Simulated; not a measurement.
# Na4Be3Sb: a trial structure relaxed, part 3 of 4

Where does this trial cell of Na4Be3Sb go when cell and atoms are let free?

DFT PBE, scalar-relativistic, plane waves, PAW. The steps go on from the part before.

## 4. Relaxation on the finer mesh

The end of the coarse run is made exact in the group found at a tolerance of 0.06 Å and reduced to its primitive cell.

The input, input.yaml:

```yaml
crystal:
  lattice:
    - [4.0960277352, 0.0, 0.0]
    - [0.0, 4.0960277352, 0.0]
    - [0.0, 0.0, 10.735083557]
  atoms:
    - { symbol: Na, position: [0.0, 0.5, 0.2082773113] }
    - { symbol: Na, position: [0.0, 0.5, 0.7917226887] }
    - { symbol: Na, position: [0.5, 0.0, 0.2082773113] }
    - { symbol: Na, position: [0.5, 0.0, 0.7917226887] }
    - { symbol: Be, position: [0.5, 0.5, 0.4055502535] }
    - { symbol: Be, position: [0.5, 0.5, 0.5944497465] }
    - { symbol: Be, position: [0.0, 0.0, 0.0] }
    - { symbol: Sb, position: [0.0, 0.0, 0.5] }
basis:
  ecutwfc: 420
kpoints:
  mp_grid: { grid: [10, 10, 4] }
hamiltonian:
  xc: pbe
scf:
  occupations: { method: gaussian, width: 0.1 }
output:
  forces: true
  stress: true
  eigenvalues: true
  write_density: true
  write_potential: true
  elf: true
  volumetric_format: npy
relax:
  adjacent_minimum: "off"
  f_tol: 0.01
  max_steps: 80
  cell: { stress_tol: 0.05 }
```

Command:

```bash
dft run input.yaml --threads 1 --pin off --max-ram 2048MiB --backend cpu --events-out ev --progress --plain --runs-dir out
```

Standard output:

```text
Warning: RAYON_NUM_THREADS=1 ignored (pool sized by the plan → 1); use --threads N
Engine: dft, x86_64-unknown-linux-gnu
Pseudopotentials: kind: paw
Pseudopotential: Na, paw, valence charge 9, recommended cutoff 420 eV (normal), Na.paw
Pseudopotential: Be, paw, valence charge 2, recommended cutoff 420 eV (normal), Be.paw
Pseudopotential: Sb, paw, valence charge 15, recommended cutoff 420 eV (normal), Sb.paw
Functional definition: PBE
  parameter kappa = 0.804
  parameter beta = 0.06672455060314922
  exchange = pbe_x(kappa = kappa, mu = beta*pi^2/3)
  correlation = pbe_c(beta = beta)
Crystal: 8 atoms, lattice volume = 180.107 Å³
Basis set: ecut = 420 eV, 3531 PW (Γ), exchange–correlation on 60×60×144 points (8 copies of the dense FFT grid, shifted against one another)
Bands: 37, of which v1, the nominal top of the filled ones, is band 29 counted from 1 (28 counted from 0)
Symmetry: 16 space group operations
Space group: P4/mmm (ITA 123), of the structure as read, at distance tolerance 5.6e-5 Å
k-points: 63 of 400
Non-local potential: Na, projectors of the file, l = 0: 3, l = 1: 2, l = 2: 1
Non-local potential: Be, projectors of the file, l = 0: 2, l = 1: 2, l = 2: 1
Non-local potential: Sb, projectors of the file, l = 0: 2, l = 1: 2, l = 2: 2, l = 3: 2
PAW form: soft (Blöchl's): semilocal exchange-correlation on the pseudo side does not see the compensation charge
PAW one-centre angular grid: Na, 110 points (default); XC on 64 Gauss nodes
PAW one-centre angular grid: Be, 110 points (default); XC on 64 Gauss nodes
PAW one-centre angular grid: Sb, 590 points (default); XC on 64 Gauss nodes
Initial density: superposition of atomic densities (neutral atoms: chi_scale 0, normalization atom), corrected by the library's trained network
Initial wavefunctions: pseudopotential atomic-orbital guess
Functional: x = pbe(κ = 0.804, μ = 0.2195149727645171), c = pbe(β = 0.06672455060314922)
SCF iter   1: F=—  HF=-12702.785300 eV  |F-HF|=—  |Δ(HF+E_count)|=         —  Δρ=6.10e-3  dr2=1.04e0  ethr=1.77e-3  ⟨swp⟩=10.0  Hψ=11453  notcnv=0  defer=1
preconditioner: auto → Kerker (q_TF=auto, 2.252 Å⁻¹)  [metal: Δε(μ)=0.004 eV  Ē_g=5.597 eV  σ=0.100 eV  W_gap=0.02  n_scr=38 (ndim 8)  ℏωp=10.7 eV  f_vac=0.000  D(μ)=3.80/eV (n_scr^D=26)]
SCF iter   2: F=—  HF=-12702.725568 eV  |F-HF|=—  |Δ(HF+E_count)|=   5.97e-2  Δρ=3.30e-3  dr2=3.19e-1  ethr=1.77e-3  ⟨swp⟩=1.0  Hψ=2835  notcnv=0  defer=2
SCF iter   3: F=—  HF=-12702.703261 eV  |F-HF|=—  |Δ(HF+E_count)|=   2.23e-2  Δρ=1.16e-3  dr2=5.81e-3  ethr=5.60e-4  ⟨swp⟩=1.5  Hψ=2270  notcnv=0  defer=4
SCF iter   4: F=—  HF=-12702.702892 eV  |F-HF|=—  |Δ(HF+E_count)|=   3.69e-4  Δρ=5.44e-4  dr2=8.04e-3  ethr=1.02e-5  ⟨swp⟩=1.9  Hψ=2681  notcnv=0  defer=21
SCF iter   5: F=—  HF=-12702.702360 eV  |F-HF|=—  |Δ(HF+E_count)|=   5.31e-4  Δρ=1.51e-4  dr2=3.73e-4  ethr=1.02e-5  ⟨swp⟩=1.1  Hψ=2221  notcnv=0  defer=21
SCF iter   6: F=—  HF=-12702.702338 eV  |F-HF|=—  |Δ(HF+E_count)|=   2.21e-5  Δρ=6.74e-5  dr2=4.91e-5  ethr=6.54e-7  ⟨swp⟩=1.9  Hψ=2364  notcnv=0  defer=30
SCF iter   7: F=—  HF=-12702.702313 eV  |F-HF|=—  |Δ(HF+E_count)|=   2.49e-5  Δρ=2.22e-5  dr2=2.29e-6  ethr=8.61e-8  ⟨swp⟩=1.1  Hψ=2290  notcnv=0  defer=91
SCF iter   8: F=—  HF=-12702.702313 eV  |F-HF|=—  |Δ(HF+E_count)|=   8.24e-9  Δρ=1.07e-5  dr2=3.52e-7  ethr=4.02e-9  ⟨swp⟩=3.0  Hψ=4074  notcnv=0  defer=91
SCF iter   9: F=-12702.702313 eV  HF=-12702.702313 eV  |F-HF|=2.46e-8  |Δ(HF+E_count)|=   4.21e-8  Δρ=3.59e-6  dr2=6.22e-8  ethr=1.75e-10  ⟨swp⟩=13.9  Hψ=15152  notcnv=0
SCF 1 converged in 9 iterations: F = -12702.702313 eV  dr2 = 6.22e-8
relax step   1: F+E_penalty+E_count = -12702.70231321 eV  Δ(F+E_penalty+E_count) = +0.000e0 eV  max|allowed force component| = 2.567e-2 eV/Å  Δτ_max = 0.0000 Å  P = +0.063 GPa  Ω = 180.107 Å³  (9 SCF iters, dr2 threshold 1.00e-7 eV, accepted)
Crystal: 8 atoms, lattice volume = 180.055 Å³
Basis set: ecut = 420 eV, 3539 PW (Γ), exchange–correlation on 60×60×144 points (8 copies of the dense FFT grid, shifted against one another)
Initial density: handed on by an earlier stage of this run
Initial wavefunctions: those handed on with the density
iter 1 solved again at ethr=8.34e-5 eV; its pass at ethr=3.10e-3 eV (dr2=4.75e-2 eV) is discarded
SCF iter   1: F=—  HF=-12702.720846 eV  |F-HF|=—  |Δ(HF+E_count)|=         —  Δρ=1.40e-3  dr2=4.76e-2  ethr=8.34e-5  ⟨swp⟩=1.0  Hψ=12014  notcnv=0
preconditioner: auto → Kerker (q_TF=auto, 2.252 Å⁻¹)  [metal: Δε(μ)=0.003 eV  Ē_g=5.525 eV  σ=0.100 eV  W_gap=0.02  n_scr=38 (ndim 8)  ℏωp=10.7 eV  f_vac=0.000  D(μ)=4.67/eV (n_scr^D=30)]
SCF iter   2: F=—  HF=-12702.718434 eV  |F-HF|=—  |Δ(HF+E_count)|=   2.41e-3  Δρ=5.49e-4  dr2=6.82e-3  ethr=8.34e-5  ⟨swp⟩=1.0  Hψ=2331  notcnv=0
SCF iter   3: F=—  HF=-12702.718018 eV  |F-HF|=—  |Δ(HF+E_count)|=   4.16e-4  Δρ=2.15e-4  dr2=5.06e-4  ethr=1.20e-5  ⟨swp⟩=1.0  Hψ=2331  notcnv=0
SCF iter   4: F=—  HF=-12702.717879 eV  |F-HF|=—  |Δ(HF+E_count)|=   1.38e-4  Δρ=5.49e-5  dr2=1.60e-5  ethr=8.88e-7  ⟨swp⟩=1.9  Hψ=2493  notcnv=0
SCF iter   5: F=—  HF=-12702.717878 eV  |F-HF|=—  |Δ(HF+E_count)|=   1.85e-6  Δρ=1.73e-5  dr2=1.44e-6  ethr=2.80e-8  ⟨swp⟩=2.0  Hψ=2742  notcnv=0
SCF iter   6: F=-12702.717877 eV  HF=-12702.717878 eV  |F-HF|=2.04e-7  |Δ(HF+E_count)|=   3.47e-9  Δρ=9.01e-6  dr2=3.09e-7  ethr=1.40e-9  ⟨swp⟩=10.5  Hψ=16084  notcnv=0
SCF 2 converged in 6 iterations: F = -12702.717877 eV  dr2 = 3.09e-7
  Residual-converged pass: ⟨swp⟩=1.0  Hψ=2583  notcnv=0  max |occ|·‖R‖ = 7.1e-9 eV (tolerance 1.0e-8 eV)  dr2=3.09e-7  dr2_onsite=5.17e-8  max |Δocc| = 1.5e-10
relax step   2: F+E_penalty+E_count = -12702.71787743 eV  Δ(F+E_penalty+E_count) = -1.556e-2 eV  max|allowed force component| = 5.178e-2 eV/Å  Δτ_max = 0.0142 Å  P = +0.124 GPa  Ω = 180.055 Å³  energy of the carried Pulay correction = +3.742e-6 eV  (6 SCF iters, dr2 threshold 8.00e-7 eV, accepted)
Crystal: 8 atoms, lattice volume = 182.128 Å³
Basis set: ecut = 420 eV, 3527 PW (Γ), exchange–correlation on 60×60×144 points (8 copies of the dense FFT grid, shifted against one another)
iter 1 solved again at ethr=4.21e-5 eV; its pass at ethr=3.10e-3 eV (dr2=2.40e-2 eV) is discarded
SCF iter   1: F=—  HF=-12702.729241 eV  |F-HF|=—  |Δ(HF+E_count)|=         —  Δρ=2.26e-3  dr2=2.41e-2  ethr=4.21e-5  ⟨swp⟩=2.0  Hψ=11376  notcnv=0
preconditioner: auto → Kerker (q_TF=auto, 2.248 Å⁻¹)  [metal: Δε(μ)=0.022 eV  Ē_g=5.456 eV  σ=0.100 eV  W_gap=0.12  n_scr=38 (ndim 8)  ℏωp=10.7 eV  f_vac=0.000  D(μ)=3.46/eV (n_scr^D=18)]
SCF iter   2: F=—  HF=-12702.726437 eV  |F-HF|=—  |Δ(HF+E_count)|=   2.80e-3  Δρ=1.34e-3  dr2=7.27e-3  ethr=4.21e-5  ⟨swp⟩=1.0  Hψ=2331  notcnv=0
SCF iter   3: F=—  HF=-12702.725085 eV  |F-HF|=—  |Δ(HF+E_count)|=   1.35e-3  Δρ=2.67e-4  dr2=4.28e-4  ethr=1.28e-5  ⟨swp⟩=2.0  Hψ=2608  notcnv=0
SCF iter   4: F=—  HF=-12702.725020 eV  |F-HF|=—  |Δ(HF+E_count)|=   6.52e-5  Δρ=8.40e-5  dr2=3.21e-5  ethr=7.51e-7  ⟨swp⟩=2.0  Hψ=2723  notcnv=0
SCF iter   5: F=—  HF=-12702.724846 eV  |F-HF|=—  |Δ(HF+E_count)|=   1.74e-4  Δρ=2.10e-5  dr2=1.65e-6  ethr=5.63e-8  ⟨swp⟩=2.0  Hψ=2705  notcnv=0
SCF iter   6: F=-12702.724846 eV  HF=-12702.724846 eV  |F-HF|=2.04e-8  |Δ(HF+E_count)|=   6.71e-8  Δρ=8.16e-6  dr2=1.99e-7  ethr=7.05e-10  ⟨swp⟩=11.2  Hψ=17997  notcnv=0
SCF 3 converged in 6 iterations: F = -12702.724846 eV  dr2 = 1.99e-7
  Residual-converged pass: ⟨swp⟩=1.1  Hψ=2589  notcnv=0  max |occ|·‖R‖ = 7.1e-9 eV (tolerance 1.0e-8 eV)  dr2=1.99e-7  dr2_onsite=3.20e-8  max |Δocc| = 3.0e-11
relax step   3: F+E_penalty+E_count = -12702.72484614 eV  Δ(F+E_penalty+E_count) = -6.969e-3 eV  max|allowed force component| = 8.685e-2 eV/Å  Δτ_max = 0.0298 Å  P = -0.056 GPa  Ω = 182.128 Å³  energy of the carried Pulay correction = -1.451e-4 eV  (6 SCF iters, dr2 threshold 4.02e-7 eV, accepted)
[... 12 lines left out ...]
relax step   4: F+E_penalty+E_count = -12702.72849589 eV  Δ(F+E_penalty+E_count) = -3.650e-3 eV  max|allowed force component| = 1.407e-2 eV/Å  Δτ_max = 0.0169 Å  P = -0.021 GPa  Ω = 181.573 Å³  energy of the carried Pulay correction = -1.054e-4 eV  (7 SCF iters, dr2 threshold 4.71e-7 eV, accepted)
[... 11 lines left out ...]
relax step   5: F+E_penalty+E_count = -12702.72856410 eV  Δ(F+E_penalty+E_count) = -6.821e-5 eV  max|allowed force component| = 1.778e-3 eV/Å  Δτ_max = 0.0010 Å  P = +0.006 GPa  Ω = 181.403 Å³  energy of the carried Pulay correction = -9.322e-5 eV  (6 SCF iters, dr2 threshold 1.24e-8 eV, accepted)
Initial wavefunctions: pseudopotential atomic-orbital guess (no wavefunctions were taken with the density)
iter 1 solved again at ethr=7.60e-7 eV; its pass at ethr=3.10e-3 eV (dr2=4.33e-4 eV) is discarded
SCF iter   1: F=—  HF=-12702.726731 eV  |F-HF|=—  |Δ(HF+E_count)|=         —  Δρ=2.85e-4  dr2=3.85e-6  ethr=7.60e-7  ⟨swp⟩=3.2  Hψ=16658  notcnv=0
preconditioner: auto → Kerker (q_TF=auto, 2.250 Å⁻¹)  [metal: Δε(μ)=0.009 eV  Ē_g=5.469 eV  σ=0.100 eV  W_gap=0.05  n_scr=38 (ndim 8)  ℏωp=10.7 eV  f_vac=0.000  D(μ)=4.04/eV (n_scr^D=26)]
SCF iter   2: F=—  HF=-12702.728152 eV  |F-HF|=—  |Δ(HF+E_count)|=   1.42e-3  Δρ=1.44e-4  dr2=8.42e-7  ethr=6.76e-9  ⟨swp⟩=2.3  Hψ=3335  notcnv=0
SCF iter   3: F=—  HF=-12702.728671 eV  |F-HF|=—  |Δ(HF+E_count)|=   5.19e-4  Δρ=1.42e-5  dr2=4.37e-8  ethr=1.48e-9  ⟨swp⟩=2.0  Hψ=3600  notcnv=0
SCF iter   4: F=—  HF=-12702.728676 eV  |F-HF|=—  |Δ(HF+E_count)|=   4.81e-6  Δρ=1.96e-6  dr2=1.65e-8  ethr=7.67e-11  ⟨swp⟩=3.0  Hψ=3739  notcnv=0
SCF iter   5: F=—  HF=-12702.728676 eV  |F-HF|=—  |Δ(HF+E_count)|=   5.13e-8  Δρ=7.48e-7  dr2=5.15e-9  ethr=2.89e-11  ⟨swp⟩=1.7  Hψ=2400  notcnv=0
SCF iter   6: F=—  HF=-12702.728676 eV  |F-HF|=—  |Δ(HF+E_count)|=  1.60e-10  Δρ=4.01e-7  dr2=1.47e-9  ethr=9.03e-12  ⟨swp⟩=2.0  Hψ=2648  notcnv=0
SCF iter   7: F=—  HF=-12702.728676 eV  |F-HF|=—  |Δ(HF+E_count)|=  1.82e-11  Δρ=1.80e-7  dr2=4.12e-10  ethr=2.58e-12  ⟨swp⟩=1.0  Hψ=2331  notcnv=0
SCF iter   8: F=—  HF=-12702.728676 eV  |F-HF|=—  |Δ(HF+E_count)|=  3.64e-12  Δρ=9.26e-8  dr2=9.22e-11  ethr=1.00e-12  ⟨swp⟩=1.0  Hψ=2331  notcnv=0
SCF iter   9: F=-12702.728676 eV  HF=-12702.728676 eV  |F-HF|=1.09e-11  |Δ(HF+E_count)|=  1.46e-11  Δρ=3.13e-8  dr2=1.74e-11  ethr=1.00e-12  ⟨swp⟩=5.4  Hψ=8560  notcnv=0
SCF 6 converged in 9 iterations: F = -12702.728676 eV  dr2 = 1.74e-11
relax step   6: F+E_penalty+E_count = -12702.72867580 eV  Δ(F+E_penalty+E_count) = -1.117e-4 eV  max|allowed force component| = 1.814e-3 eV/Å  Δτ_max = 0.0000 Å  P = +0.007 GPa  Ω = 181.403 Å³  stress off target by 7.17e-3 GPa  SCF on the basis re-selected at this cell (its energy is not comparable with the rows above)  (9 SCF iters)
basis re-selected at this cell: Δ(F+E_penalty+E_count) = -1.117e-4 eV, ΔP = +0.000 GPa vs the last step (what re-selecting the basis moved, of the pressure what is left beyond the Pulay correction that the steps carried, after the strain that the cell walked since its last selection, with what the two solves' SCF thresholds leave and, on support functions, any second-order correction that the steps lacked; it is no measure of the basis error at this ecutwfc). This SCF's stress stands 7.17e-3 GPa from its target on what of the cell is left free (relax.cell.stress_tol is 5.00e-2 GPa) and its largest allowed force component is 1.81e-3 eV/Å (relax.f_tol is 1.00e-2 eV/Å): within both
SCF converged after 9 iterations
Free energy (F): -12702.728676 eV
Harris-Foulkes:  -12702.728676 eV  (|F-HF|=1.09e-11)
Internal energy: -12702.708466 eV  (E = F + TS)
E sigma→0 (E₀):  -12702.718571 eV
Entropy (-TS):   -0.020210 eV (-2.526 meV/atom)
Fermi energy:    4.035587 eV
--- Per-component energies (eV) ---
  E_band       = -1107.853472
  E_kinetic    = 733.623509
  E_local      = -7630.162535  (includes V_loc(G=0)·N_el)
  E_nonlocal   = 840.063163
  E_hartree    = 2976.589889
  E_xc         = -344.620655
  E_vxc        = -347.251429  (∫ρ·V_xc dr)
  E_paw        = -5806.266416  (= ΣΔE_a)
  E_vpaw       = -657.305919  (= ΣTr[D̂ρ^β])
  E_aug_tail   = -0.000101  (compensation charges beyond the density's cutoff)
  E_ewald      = -3471.935321
  E_smearing   = -0.020210  (= −TS)
  E_closure    = -0.000000  (closes the sum)
  Σ components = -12702.728676   (vs F -12702.728676, Δ=0.00e0)
--- Forces (eV/Å), atoms counted from 1 ---
  atom   1  Na    -0.00000000     0.00000000    -0.00048027
  atom   2  Na     0.00000000     0.00000000     0.00048027
  atom   3  Na    -0.00000000     0.00000000    -0.00048027
  atom   4  Na     0.00000000     0.00000000     0.00048027
  atom   5  Be    -0.00000000     0.00000000     0.00181413
  atom   6  Be     0.00000000     0.00000000    -0.00181413
  atom   7  Be     0.00000000     0.00000000     0.00000000
  atom   8  Sb    -0.00000000    -0.00000000     0.00000000
  max |Σ_I F_I| component: 6.72e-18 eV/Å
--- Stress (GPa, compression-positive) ---
        0.007172       0.000000       0.000000
        0.000000       0.007172       0.000000
        0.000000       0.000000       0.005222
  P = ⅓ Tr σ = 0.0065 GPa (0.065 kbar)
--- Band table (eV; the first three rows and the last of 63) ---
  k-point 0: bands = ["-48.4063", "-48.4063", "-48.3795", "-48.3795", "-24.7599", "-24.7493", "-24.7305", "-24.7305", "-24.7235", "-20.4137", "-20.4137", "-20.4134", "-20.4134", "-20.3121", "-20.3090", "-20.2677", "-20.2660", "-20.2641", "-20.2641", "-20.2640", "-20.2640", "-5.5798", "-0.2622", "-0.1130", "2.2187", "2.9923", "2.9923", "3.2777", "3.3619", "5.6432", "6.3741", "6.3741", "7.5061", "7.5061", "7.8673", "8.0839", "9.0187"]
  k-point 1: bands = ["-48.4063", "-48.4063", "-48.3795", "-48.3795", "-24.7599", "-24.7494", "-24.7305", "-24.7305", "-24.7235", "-20.4137", "-20.4137", "-20.4134", "-20.4134", "-20.3120", "-20.3091", "-20.2677", "-20.2660", "-20.2641", "-20.2641", "-20.2640", "-20.2640", "-5.5795", "-0.5282", "0.3313", "1.9566", "2.6872", "2.9925", "2.9925", "4.2393", "5.5520", "6.3494", "6.3494", "7.5785", "7.5785", "7.9336", "8.0908", "8.6365"]
  k-point 2: bands = ["-48.4063", "-48.4063", "-48.3795", "-48.3795", "-24.7599", "-24.7494", "-24.7305", "-24.7305", "-24.7235", "-20.4137", "-20.4137", "-20.4134", "-20.4134", "-20.3120", "-20.3091", "-20.2677", "-20.2660", "-20.2641", "-20.2641", "-20.2640", "-20.2640", "-5.5792", "-0.6409", "0.7592", "1.4955", "2.5767", "2.9928", "2.9928", "4.8327", "5.3440", "6.3265", "6.3265", "7.6538", "7.6538", "7.8494", "8.0978", "8.7982"]
  k-point 62: bands = ["-48.3927", "-48.3927", "-48.3926", "-48.3926", "-24.7528", "-24.7513", "-24.7318", "-24.7318", "-24.7203", "-20.4493", "-20.4488", "-20.4328", "-20.4324", "-20.2884", "-20.2884", "-20.2862", "-20.2862", "-20.2573", "-20.2572", "-20.2407", "-20.2406", "-4.0885", "0.5852", "0.5852", "0.7013", "2.0034", "3.1523", "3.1725", "3.8003", "3.8003", "4.3942", "4.4354", "5.3510", "5.3510", "6.4601", "7.5578", "7.5578"]
--- Relaxed structure (5 steps of the walk, 5 accepted, 1 SCFs on fresh bases) ---
  F+E_penalty+E_count = -12702.72867580 eV   max|allowed force component| = 1.814e-3 eV/Å   (the final SCF, on the basis selected at the relaxed cell)
  cell:  # Å, volume = 181.4033 Å³
    - [4.183978116088329, 5.412916724017855e-34, 0.0]
    - [5.412916724017855e-34, 4.183978116088329, 0.0]
    - [0.0, 0.0, 10.362542955652494]
  atoms:
    - { symbol: Na, position: [1.5825731700747361e-35, 0.5, 0.20782929243070405] }
    - { symbol: Na, position: [1.5825731700747361e-35, 0.5, 0.792170707569296] }
    - { symbol: Na, position: [0.5, 2.4250146499467447e-37, 0.20782929243070405] }
    - { symbol: Na, position: [0.5, 2.2528242606014586e-37, 0.792170707569296] }
    - { symbol: Be, position: [0.5, 0.5, 0.40290635408470443] }
    - { symbol: Be, position: [0.5, 0.5, 0.5970936459152958] }
    - { symbol: Be, position: [-2.9085826600249246e-36, 1.27707872097789e-37, 4.1660914307336176e-20] }
    - { symbol: Sb, position: [-2.54124316275488e-36, -1.28999300017879e-36, 0.5000000000000001] }
```

Wall time 1.8 min (1 thread of AMD EPYC 7B13 (Zen 3), shared host); peak memory 0.69 GiB.

The steps of the relaxation:

| step | energy from step 1 (eV/cell) | largest force component (eV/Å) | pressure (GPa) | volume (Å³) |
| --- | --- | --- | --- | --- |
| 1 | 0.0000 | 0.0257 | 0.06 | 180.11 |
| 2 | -0.0156 | 0.0518 | 0.12 | 180.06 |
| 3 | -0.0225 | 0.0869 | -0.06 | 182.13 |
| 4 | -0.0262 | 0.0141 | -0.02 | 181.57 |
| 5 | -0.0263 | 0.0018 | 0.01 | 181.40 |
| 6 | -0.0264 | 0.0018 | 0.01 | 181.40 |

Step 1 is the start. Step 6 repeats the geometry before it on a plane-wave basis chosen anew for that cell, so its energy need not be comparable with the rows above.

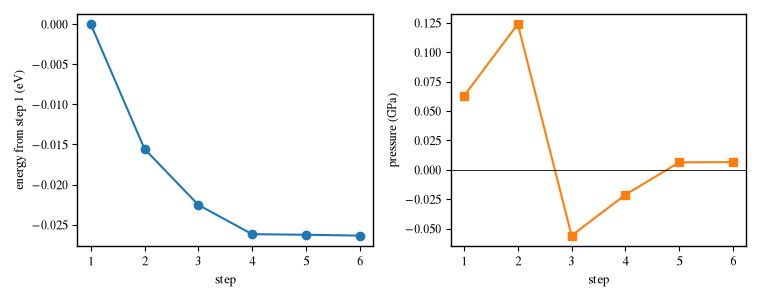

Energy and pressure along the relaxation.

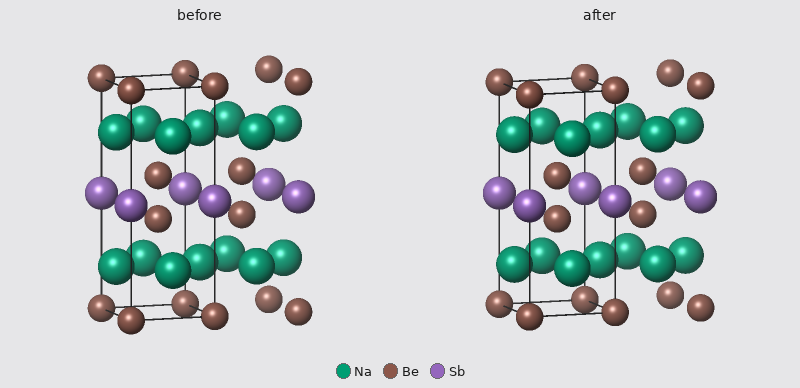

The structure before (left) and after (right) the relaxation, drawn at the same scale.

|  | before | after | change |
| --- | --- | --- | --- |
| a (Å) | 4.096 | 4.184 | +2.1 % |
| b (Å) | 4.096 | 4.184 | +2.1 % |
| c (Å) | 10.735 | 10.363 | -3.5 % |
| volume (Å³/atom) | 22.51 | 22.68 | +0.7 % |
| shortest distance (Å) | 2.028 | 2.012 | -0.8 % |
| space group (0.01 Å) | P4/mmm | P4/mmm | same |

Forces and stress were held to the start's 16 operations: a distortion of lower symmetry was not tested.

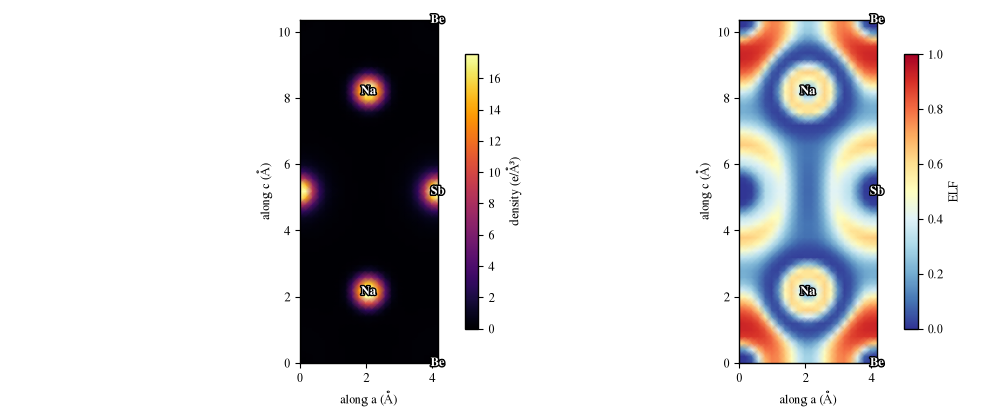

Density (left) and ELF (right) in a lattice plane of the grid's cell (edges 4.18 and 10.36 Å, at 0.000 of the third edge), which holds Na and Be and Sb. Only atoms in the plane are labelled; the density scale stops at 17.55 e/Å³. Both are smooth fields of the valence electrons: close to the nuclei they are not physical.

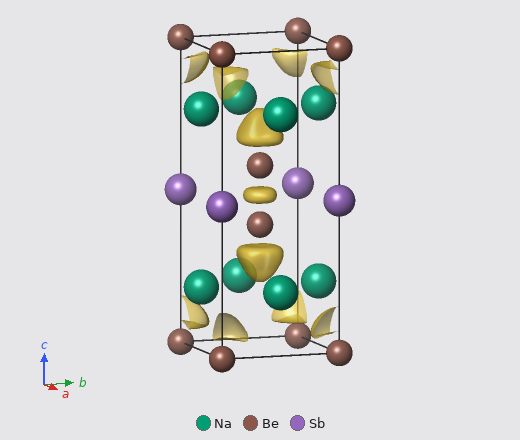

Surface of ELF = 0.83, drawn in one cell.

Outside the cores ELF peaks at 0.95 beside Be, off the lines to its neighbours, 1.2 Å from Be; 0.89 on the Be–Be line, 1.0 Å from Be; 0.64 beside Sb, off the lines to its neighbours, 1.4 Å from Sb.

[end of part 3 of 4]
